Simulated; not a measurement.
# SiH₃F: single-point calculation

System: SiH₃F.
Method: RKS CAM-B3LYP-D4/def2-TZVPP.

The geometry comes from this level: PBE0-D4/def2-TZVP.

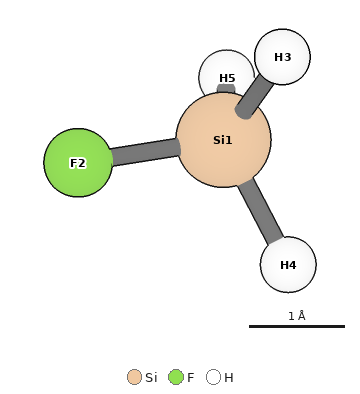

Fig. 1: The structure as given in the input (ball-and-stick view, seen at a tilt; atoms are numbered from 1 in the order of the input).

The input
```yaml
crystal:
  periodic: [false, false, false]
  atoms:
    - {symbol: Si, position_ang: [2.532927, 1.669498, -1.420617]}
    - {symbol: F, position_ang: [1.949845, 2.359274, -0.100011]}
    - {symbol: H, position_ang: [3.275636, 0.451281, -1.020951]}
    - {symbol: H, position_ang: [1.396299, 1.321047, -2.304952]}
    - {symbol: H, position_ang: [3.436694, 2.633829, -2.090177]}
basis:
  gaussian: {orbitals: def2-TZVPP}
hamiltonian: {xc: {name: CAM-B3LYP}, dispersion: d4}
```

Command:
```bash
dft run in.yaml --threads 5 --pin off --events-out ev --progress --plain --max-ram 66560MiB --backend cpu
```

Output
```
Functional definition: CAM-B3LYP
  name "CAM-B3LYP"
  cite "Yanai, Tew & Handy, Chem. Phys. Lett. 393, 51 (2004) doi:10.1016/j.cplett.2004.06.011"
  cite "Iikura, Tsuneda, Yanai & Hirao, J. Chem. Phys. 115, 3540 (2001) doi:10.1063/1.1383587"
  cite "Becke, Phys. Rev. A 38, 3098 (1988) doi:10.1103/PhysRevA.38.3098"
  cite "Lee, Yang & Parr, Phys. Rev. B 37, 785 (1988) doi:10.1103/PhysRevB.37.785"
  cite "Vosko, Wilk & Nusair, Can. J. Phys. 58, 1200 (1980) doi:10.1139/p80-159"
  parameter alpha = 0.19
  parameter beta = 0.46
  parameter omega = 0.33/bohr
  parameter ac = 0.81
  # Exact exchange under (alpha + beta erf(omega r))/r, Becke's under what is left of 1/r.
  exchange = (1 - alpha - beta)*b88_x + beta*b88_x_sr(omega) + alpha*exact_x + beta*exact_x_lr(omega)
  correlation = (1 - ac)*vwn5_c + ac*lyp_c
624 factors; their error is unknown
153 factors; integrals over basis functions are off by at most 1.3e-5 eV
mean field evaluation 1: about -10644.5039 eV, gradient 3.2e1 eV
mean field evaluation 2: about -10643.4500 eV, gradient 4.4e1 eV
mean field evaluation 4: about -10645.8554 eV, gradient 2.1e-1 eV
mean field evaluation 8: about -10645.8707 eV, gradient 1.6e-2 eV
mean field -10645.87067187 eV, -391.2285311610 hartree, gradient 5.4e-5 eV, S^2 0.000000; 0 other end points of the search recorded, 0 dependent functions left out
reference -10645.87076808 eV, -391.2285346964 hartree; 13, 13 occupied and 102, 102 virtual orbitals, 624 factors
Total energy: -10645.90893073 eV, -391.2299371480 hartree
```

Key numbers

```csv
quantity,value
outcome,converged
total energy,−10645.9089 eV
mean-field energy,−10645.8708 eV
dispersion energy,−0.0382 eV
SCF solution under orbital rotations,stable
hardware,"5 CPU threads, shared host"
wall time,0.55 s (CPU time 1.6 s)
peak memory,1.1 GiB
```

Hardware used: 5 threads of AMD EPYC 7R13. The machine was shared, and the program was a development build.
